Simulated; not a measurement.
# AlH3: further runs on a relaxed guess, part 3 of 4

The task, for AlH3: see whether it has a gap, which orbitals make up the states near it and how charge is shared, tighten the relaxation, compute its phonons and get the carriers' masses.

DFT PBE, scalar-relativistic, plane waves, PAW.

## Step 8: Force constants and dispersion

File input.yaml:

```yaml
crystal:
  lattice:
    - [2.2455461427, 1.2964666717, 3.9476788639]
    - [-2.2455461427, 1.2964666717, 3.9476788639]
    - [0.0, -2.5929333382, 3.9476788656]
  atoms:
    - { symbol: Al, position: [0.0, 0.0, 0.0] }
    - { symbol: Al, position: [0.5, 0.5, 0.5] }
    - { symbol: H, position: [0.8752959761, 0.6247040239, 0.25] }
    - { symbol: H, position: [0.25, 0.8752959761, 0.6247040239] }
    - { symbol: H, position: [0.6247040239, 0.25, 0.8752959761] }
    - { symbol: H, position: [0.1247040239, 0.3752959761, 0.75] }
    - { symbol: H, position: [0.75, 0.1247040239, 0.3752959761] }
    - { symbol: H, position: [0.3752959761, 0.75, 0.1247040239] }
basis:
  ecutwfc: 420
kpoints:
  mp_grid: { grid: [6, 6, 6] }
hamiltonian:
  xc: pbe
scf:
  occupations: { method: fixed }
output:
  eigenvalues: true
phonons:
  method: dfpt
  dielectric: true
  rigid_motions: translations
  eigenvectors: true
  qmesh: [2, 2, 2]
  temperatures: { t_max: 1000, t_step: 100 }
  qpath:
    path:
      - [[0.0, 0.0, 0.0], [0.5, 0.5, 0.5], [0.7614302, 0.2385698, 0.5]]
      - [[0.5, -0.2385698, 0.2385698], [0.5, 0.0, 0.0], [0.0, 0.0, 0.0], [0.3692849, -0.3692849, 0.0]]
      - [[0.6307151, 0.0, 0.3692849], [0.5, 0.0, 0.5], [0.0, 0.0, 0.0]]
    npoints: 8
```

Started as:

```console
dft run input.yaml --threads 1 --pin off --max-ram 2560MiB --backend cpu --events-out ev --progress --plain --runs-dir out
```

Log:

```text
Warning: phonons: the dynamical matrix that this run interpolates holds no multipole term above the dipole-dipole one, and a site of this crystal is no centre of inversion, so its interpolated transverse optical and acoustic branches and sound speeds can stay off near Gamma, and the density of states and the thermodynamics with them. What a run solves at a wave vector of phonons.qpoints, Gamma apart, where the deck admits one, is free of this, and under fd what a larger phonons.supercell samples
Warning: RAYON_NUM_THREADS=1 ignored (pool sized by the plan → 1); use --threads N
Engine: dft, aarch64-unknown-linux-gnu
Pseudopotentials: kind: paw
Pseudopotential: Al, paw, valence charge 3, recommended cutoff 420 eV (normal), Al.paw
Pseudopotential: H, paw, valence charge 1, recommended cutoff 420 eV (normal), H.paw
Functional definition: PBE
  parameter kappa = 0.804
  parameter beta = 0.06672455060314922
  exchange = pbe_x(kappa = kappa, mu = beta*pi^2/3)
  correlation = pbe_c(beta = beta)
Crystal: 8 atoms, lattice volume = 68.957 Å³
Basis set: ecut = 420 eV, 1321 PW (Γ), exchange–correlation on 64×64×64 points (8 copies of the dense FFT grid, shifted against one another)
Bands: 14, of which v1, the nominal top of the filled ones, is band 6 counted from 1 (5 counted from 0)
Symmetry: 12 space group operations
k-points: 112 of 216 (irreducible under 1 space group operation, time reversal used)
Non-local potential: Al, projectors of the file, l = 0: 2, l = 1: 2, l = 2: 1
Non-local potential: H, projectors of the file, l = 0: 2, l = 1: 1
PAW form: soft (Blöchl's): semilocal exchange-correlation on the pseudo side does not see the compensation charge
PAW one-centre angular grid: Al, 110 points (default); XC on 64 Gauss nodes
PAW one-centre angular grid: H, 110 points (default); XC on 64 Gauss nodes
Initial density: superposition of atomic densities (neutral atoms: chi_scale 0, normalization atom), corrected by the library's trained network
Initial wavefunctions: pseudopotential atomic-orbital guess
Functional: x = pbe(κ = 0.804, μ = 0.2195149727645171), c = pbe(β = 0.06672455060314922)
SCF iter   1: F=—  HF=-1170.260731 eV  |F-HF|=—  |Δ(HF+E_count)|=         —  Δρ=6.68e-4  dr2=1.67e-4  ethr=1.77e-3  ⟨swp⟩=4.9  Hψ=8235  notcnv=0  defer=585
preconditioner: auto → none  [insulator: Δε(μ)=2.156 eV  Ē_g=11.230 eV  n_scr=14 (ndim 8)  ℏωp=15.5 eV  f_vac=0.000  ε∞_Penn≈2.9]
SCF iter   2: F=—  HF=-1170.261482 eV  |F-HF|=—  |Δ(HF+E_count)|=   7.51e-4  Δρ=3.37e-4  dr2=3.06e-5  ethr=1.39e-6  ⟨swp⟩=2.2  Hψ=3346  notcnv=0  defer=670
SCF iter   3: F=—  HF=-1170.261699 eV  |F-HF|=—  |Δ(HF+E_count)|=   2.18e-4  Δρ=5.29e-5  dr2=8.91e-7  ethr=2.55e-7  ⟨swp⟩=2.0  Hψ=2179  notcnv=0  defer=667
SCF iter   4: F=—  HF=-1170.261703 eV  |F-HF|=—  |Δ(HF+E_count)|=   3.71e-6  Δρ=1.23e-5  dr2=6.19e-8  ethr=7.43e-9  ⟨swp⟩=2.0  Hψ=1965  notcnv=0  defer=281
SCF iter   5: F=—  HF=-1170.261703 eV  |F-HF|=—  |Δ(HF+E_count)|=   1.18e-7  Δρ=1.48e-6  dr2=7.49e-10  ethr=5.16e-10  ⟨swp⟩=2.0  Hψ=1965  notcnv=0  defer=281
SCF iter   6: F=-1170.261703 eV  HF=-1170.261703 eV  |F-HF|=2.73e-12  |Δ(HF+E_count)|=   1.50e-9  Δρ=1.03e-7  dr2=4.44e-12  ethr=1.00e-12  ⟨swp⟩=11.2  Hψ=11150  notcnv=0
SCF 1 converged in 6 iterations: F = -1170.261703 eV  dr2 = 4.44e-12
NSCF: frozen V_eff on 6 k-points
DFPT response loops at Γ: preconditioner auto → none (the input reference at scf.mixing.eps_inf says where Resta's filter doesn't serve); β = 0.50; Broyden in place of MSR1
── the response to a field inside a basis, on 6×6×6 k-points: an SCF that follows is theirs, and a resumed run solves both again ──
Bands: 7, of which v1, the nominal top of the filled ones, is band 6 counted from 1 (5 counted from 0)
k-points: 28 of 216
Initial density: handed on by an earlier stage of this run
Initial wavefunctions: pseudopotential atomic-orbital guess (no wavefunctions were taken with the density)
Eigensolver: Dense (28 Hₖ)
SCF iter   1: F=—  HF=-1170.262221 eV  |F-HF|=—  |Δ(HF+E_count)|=         —  Δρ=3.14e-4  dr2=1.34e-5  ethr=1.00e-1
preconditioner: auto → none  [insulator: Δε(μ)=2.411 eV  Ē_g=7.855 eV  n_scr=14 (ndim 8)  ℏωp=15.5 eV  f_vac=0.000  ε∞_Penn≈4.9]
SCF iter   2: F=—  HF=-1170.262235 eV  |F-HF|=—  |Δ(HF+E_count)|=   1.38e-5  Δρ=1.54e-4  dr2=2.99e-6  ethr=1.12e-7
SCF iter   3: F=-1170.262241 eV  HF=-1170.262241 eV  |F-HF|=3.28e-8  |Δ(HF+E_count)|=   5.62e-6  Δρ=9.83e-6  dr2=2.00e-8  ethr=2.49e-8
SCF 1 converged in 3 iterations: F = -1170.262241 eV  dr2 = 2.00e-8
DFPT response loops at Γ: mixed as the last ones told, above
NSCF: frozen V_eff on 32 k-points
NSCF: frozen V_eff on 224 k-points
DFPT response loops at q = (0, 0, -0.5) (fractional): preconditioner auto → Resta (q_TF=auto, 2.039 Å⁻¹)  ε∞=5.3 (no band partly filled); β = 1.00, the filter's whole step (`scf.mixing.beta` (0.50) is not read by the response loops at its default; to damp them type it under 1.00, their step now; it binds the ground state too); Broyden in place of MSR1
NSCF: frozen V_eff on 224 k-points
DFPT response loops at q = (0, -0.5, -0.5) (fractional): mixed as the last ones told, above
NSCF: frozen V_eff on 224 k-points
DFPT response loops at q = (-0.5, -0.5, -0.5) (fractional): mixed as the last ones told, above
SCF converged after 6 iterations
Free energy (F): -1170.261703 eV
Harris-Foulkes:  -1170.261703 eV  (|F-HF|=2.73e-12)
Internal energy: -1170.261703 eV  (E = F + TS)
E sigma→0 (E₀):  -1170.261703 eV
Fermi energy:    0.965184 eV
--- Per-component energies (eV) ---
  E_band       = -26.124602
  E_kinetic    = 132.409177
  E_local      = -96.060486  (includes V_loc(G=0)·N_el)
  E_nonlocal   = 28.197047
  E_hartree    = 24.811745
  E_xc         = -134.553311
  E_vxc        = -129.087362  (∫ρ·V_xc dr)
  E_paw        = -937.771864  (= ΣΔE_a)
  E_vpaw       = -11.198334  (= ΣTr[D̂ρ^β])
  E_aug_tail   = -0.008145  (compensation charges beyond the density's cutoff)
  E_ewald      = -187.285867
  E_smearing   = -0.000000  (= −TS)
  E_closure    = -0.000000  (closes the sum)
  Σ components = -1170.261703   (vs F -1170.261703, Δ=0.00e0)
--- Band table (eV; the first three rows and the last of 112) ---
  k-point 0: bands = ["-7.5962", "-1.3935", "-0.8463", "-0.8463", "0.8794", "0.8794", "3.1161", "6.8994", "6.8994", "6.9710", "8.0328", "8.0328", "8.0429", "10.3959"]
  k-point 1: bands = ["-7.3315", "-1.9072", "-1.2385", "-0.8865", "0.5481", "0.6933", "3.7601", "6.4798", "6.8046", "7.2476", "7.6527", "8.6765", "9.8814", "11.7848"]
  k-point 2: bands = ["-6.5484", "-3.6452", "-1.0067", "-0.8832", "-0.0817", "0.1651", "4.4923", "5.5931", "7.4581", "7.8814", "9.0682", "10.9397", "12.3986", "12.6329"]
  k-point 111: bands = ["-5.5251", "-5.5251", "-0.3158", "-0.3158", "-0.3158", "-0.3158", "5.7521", "5.7521", "9.3645", "9.3645", "9.3645", "9.3645", "10.8617", "10.8617"]
--- Phonons (Γ-DFPT): 5 representative perturbations + reference, on 112 of 216 k-points (Σ response iterations 15) ---
  k mesh reduced under 1 symmetry operation, with k and −k counted as one. Each operation leaves every solved perturbation unchanged. A smaller set is not considered because the run solves the response to a homogeneous field
  ASR residual: 8.059e-5 → 0.000e0 eV/Å²; symmetrization residual: 1.826e-4 eV/Å²
  ASR residual per site (eV/Å²): 8.06e-5 8.06e-5 4.03e-5 3.90e-5 3.90e-5 4.03e-5 3.90e-5 3.90e-5
  Γ frequencies (cm⁻¹): 0.00 0.00 0.00 309.98 309.98 367.11 467.56 467.56 548.72 617.06 617.06 713.51 842.33 842.33 876.08 909.23 1016.63 1016.63 1496.23 1496.23 1697.14 1730.80 1730.80 1985.80
  ε∞ (high-frequency dielectric tensor):
        4.392737     0.000000    -0.000000
        0.000000     4.392737     0.000000
       -0.000000     0.000000     4.590527
  ε⁰ (static dielectric tensor: ions relaxed, cell fixed):
       10.939298    -0.000000     0.000000
       -0.000000    10.939298     0.000000
        0.000000     0.000000    12.988534
  ε⁰ − ε∞ (ionic part):
        6.546561    -0.000000     0.000000
       -0.000000     6.546561     0.000000
        0.000000     0.000000     8.398007
  softest optical mode at Γ: 309.98 cm⁻¹; the repairs (sum rule, projections) moved no ω² at Γ by more than (34.57 cm⁻¹)²
  Born effective charges Z* (e; rows j = field, columns β = displacement):
    site 0:
         2.65680    0.50066   -0.00000
        -0.50066    2.65680    0.00000
         0.00000    0.00000    2.84409
    site 1:
         2.65680   -0.50066    0.00000
         0.50066    2.65680    0.00000
        -0.00000    0.00000    2.84409
    site 2:
        -0.63533   -0.00000   -0.00000
        -0.00000   -1.13587   -0.41561
         0.00000   -0.41294   -0.94803
    site 3:
        -1.01074   -0.21674    0.35993
        -0.21674   -0.76046    0.20780
         0.35762    0.20647   -0.94803
    site 4:
        -1.01074    0.21674   -0.35993
         0.21674   -0.76046    0.20780
        -0.35762    0.20647   -0.94803
    site 5:
        -0.63533   -0.00000   -0.00000
        -0.00000   -1.13587   -0.41561
         0.00000   -0.41294   -0.94803
    site 6:
        -1.01074   -0.21674    0.35993
        -0.21674   -0.76046    0.20780
         0.35762    0.20647   -0.94803
    site 7:
        -1.01074    0.21674   -0.35993
         0.21674   -0.76046    0.20780
        -0.35762    0.20647   -0.94803
  Z* charge neutrality: 2.014e-3 e pre-enforcement
  solved inside a basis spanned on kpoints, on 6×6×6 k-points, its susceptibility summed on 10×10×10: ε∞ is read to err by 1.2e-2, Z* by 1.3e-2 e (field_mesh: kpoints solves on kpoints); Z* is corrected for what the basis lacks
  optical modes at Γ without the LO–TO term, one row a degenerate level:
      ω (cm⁻¹)  modes    IR ((D/Å)²/amu)
        309.98      2            13.8890
        367.11      1             0.0000
        467.56      2             0.0000
        548.72      1            72.5370
        617.06      2            42.8772
        713.51      1             0.0000
        842.33      2            84.7806
        876.08      1             0.0000
        909.23      1             0.0000
       1016.63      2             0.0000
       1496.23      2             0.0000
       1697.14      1            88.1358
       1730.80      2           139.7824
       1985.80      1             0.0000
  optical modes at Γ + LO–TO along q̂ = [1.0000, 0.0000, 0.0000]:
      ω (cm⁻¹)  modes    IR ((D/Å)²/amu)
        309.98      1             6.9445
        343.25      1             1.3324
        367.11      1             0.0000
        467.56      2             0.0000
        548.72      1            72.5370
        617.06      1            21.4386
        670.31      1             3.8389
        713.51      1             0.0000
        842.33      1            42.3903
        876.08      1             0.0000
        909.23      1             0.0000
       1010.13      1            39.0013
       1016.63      2             0.0000
       1496.23      2             0.0000
       1697.14      1            88.1358
       1730.80      1            69.8912
       1893.40      1            96.4919
       1985.80      1             0.0000
  optical modes at Γ + LO–TO along q̂ = [0.0000, 1.0000, 0.0000]:
      ω (cm⁻¹)  modes    IR ((D/Å)²/amu)
        309.98      1             6.9445
        343.25      1             1.3324
        367.11      1             0.0000
        467.56      2             0.0000
        548.72      1            72.5370
        617.06      1            21.4386
        670.31      1             3.8389
        713.51      1             0.0000
        842.33      1            42.3903
        876.08      1             0.0000
        909.23      1             0.0000
       1010.13      1            39.0013
       1016.63      2             0.0000
       1496.23      2             0.0000
       1697.14      1            88.1358
       1730.80      1            69.8912
       1893.40      1            96.4919
       1985.80      1             0.0000
  optical modes at Γ + LO–TO along q̂ = [0.0000, 0.0000, 1.0000]:
      ω (cm⁻¹)  modes    IR ((D/Å)²/amu)
        309.98      2            13.8890
        367.11      1             0.0000
        467.56      2             0.0000
        617.06      2            42.8772
        713.51      1             0.0000
        828.10      1            43.3135
        842.33      2            84.7806
        876.08      1             0.0000
        909.23      1             0.0000
       1016.63      2             0.0000
       1496.23      2             0.0000
       1730.80      2           139.7824
       1891.61      1           117.3593
       1985.80      1             0.0000
--- Phonons (arbitrary-q DFPT): 4 irreducible q on the 2×2×2 mesh ---
  q = [0.0000, 0.0000, 0.0000] (star 1, of the zone-centre solve; hermiticity 2.55e-5, symmetrization 7.26e-6): -0.00 -0.00 -0.00 309.97 309.97 367.11 467.56 467.56 548.72 617.06 617.06 713.51 842.33 842.33 876.08 909.23 1016.63 1016.63 1496.23 1496.23 1697.14 1730.80 1730.80 1985.80
  q = [0.0000, 0.0000, -0.5000] (star 3, 9 solved perturbations in 876 linear systems a pass and spin channel, the states on 112 of 216 k-point pairs; hermiticity 1.32e-7, symmetrization 4.90e-8): 219.43 219.43 234.64 234.64 266.12 266.12 572.46 572.46 591.33 591.33 746.07 746.07 833.24 833.24 952.31 952.31 1002.36 1002.36 1620.07 1620.07 1645.18 1645.18 1938.11 1938.11
  q = [0.0000, -0.5000, -0.5000] (star 3, 8 solved perturbations in 852 linear systems a pass and spin channel, the states on 112 of 216 k-point pairs; hermiticity 6.65e-6, symmetrization 1.74e-7): 143.26 143.70 178.35 313.66 316.58 319.00 463.95 642.91 645.51 693.80 704.14 770.19 850.88 883.19 893.28 963.95 992.74 1000.58 1474.50 1712.17 1722.28 1735.27 1857.96 1930.64
  q = [-0.5000, -0.5000, -0.5000] (star 1, 5 solved perturbations in 356 linear systems a pass and spin channel, the states on 112 of 216 k-point pairs; hermiticity 5.55e-6, symmetrization 2.12e-6): 225.15 225.15 225.15 225.15 286.22 286.22 569.71 569.71 569.71 569.71 800.21 800.21 869.00 869.00 946.26 946.26 946.26 946.26 1626.92 1626.92 1626.92 1626.92 1939.54 1939.54
  sum rule: each row above includes the acoustic sum rule's correction from the zone centre's row sums; it moved no ω² by more than (3.30 cm⁻¹)²
  mesh force constants: q→R imaginary residual 1.77e-17; ASR residual 8.059e-5 → 0.000e0 eV/Å²; symmetrization residual 1.066e-14 eV/Å²
  interpolated dispersion: 60 rows × 24 modes
  density of states and harmonic sums: on the 18×18×18 q-mesh, interpolated from the force constants of a 2×2×2 supercell (with the dipole–dipole term)
  largest difference from the sums on the solved wave vectors: F 5.90e-2 eV, S 9.30e-5 and C_V 3.10e-5 eV/K
  zero-point energy: 1.316100 eV/cell   skipped modes (ω ≤ 0): 3   left out of the sums: 2.14e-5 of the cell's modes: C_V's classical limit lies that fraction below 3 k_B per atom; for a crystal, a wire or a layer, F and S can be off by more, and a phonons.interpolated_qmesh denser along its periods is the remedy for the sampling
```

Run time: 3.2 min. Hardware: 1 thread of Arm Neoverse V2, shared host; peak memory 0.64 GiB.

Frequencies at the path's corners, from the force constants of the 2×2×2 mesh (cm⁻¹):

```
point                                                                                              frequencies
    T    225 225 225 225 286 286 570 570 570 570 800 800 869 869 946 946 946 946 1627 1627 1627 1627 1940 1940
   H2  164 164 245 245 314 314 555 555 690 690 724 724 850 850 932 932 1003 1003 1581 1581 1723 1723 1914 1914
   H0  164 164 245 245 314 314 555 555 690 690 724 724 850 850 932 932 1003 1003 1581 1581 1723 1723 1914 1914
    L  219 219 235 235 266 266 572 572 591 591 746 746 833 833 952 952 1002 1002 1620 1620 1645 1645 1938 1938
   S0  170 184 186 291 296 315 517 596 660 697 712 736 842 853 923 945 1005 1008 1533 1650 1692 1728 1906 1925
   S2  170 184 186 291 296 315 517 596 660 697 712 736 842 853 923 945 1005 1008 1533 1650 1692 1728 1906 1925
    F   143 144 178 314 317 319 464 643 646 694 704 770 851 883 893 964 993 1001 1474 1712 1722 1735 1858 1931
```

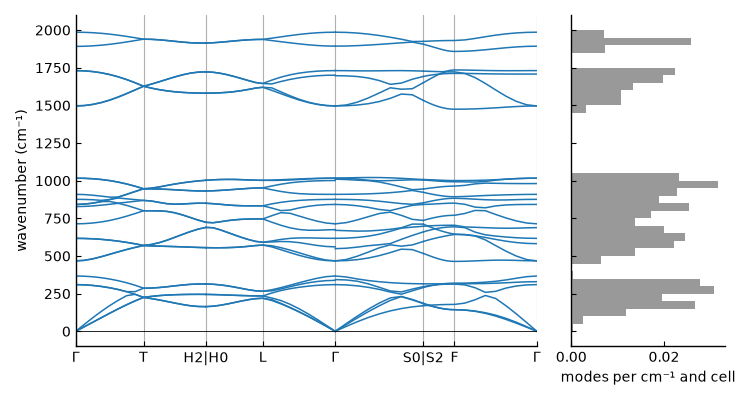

Phonon dispersion and density of states; imaginary frequencies are drawn below zero; the LO field is included.

phthermo.tsv, divided by the number of atoms:

| T (K) | F_vib (meV) | S (k_B) | C_V (k_B) |
| --- | --- | --- | --- |
| 0 | 164.5 | 0.00 | 0.00 |
| 100 | 164.1 | 0.16 | 0.34 |
| 200 | 161.1 | 0.54 | 0.80 |
| 300 | 154.7 | 0.95 | 1.23 |
| 400 | 144.8 | 1.35 | 1.57 |
| 500 | 131.5 | 1.73 | 1.85 |
| 600 | 115.1 | 2.09 | 2.06 |
| 700 | 95.6 | 2.42 | 2.23 |
| 800 | 73.4 | 2.73 | 2.36 |
| 900 | 48.7 | 3.01 | 2.46 |
| 1000 | 21.6 | 3.27 | 2.55 |

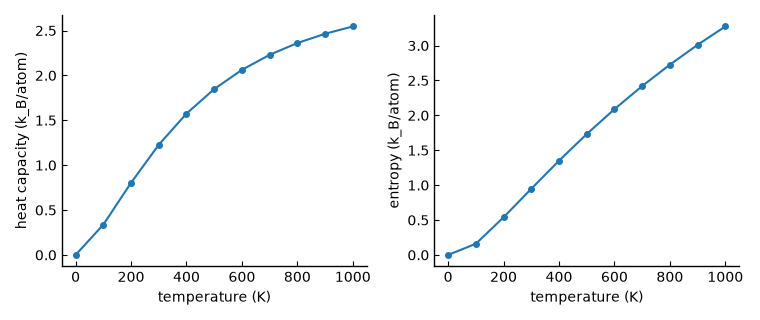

Harmonic heat capacity and entropy; the classical limit of the heat capacity is 3 k_B.

[end of part 3 of 4]
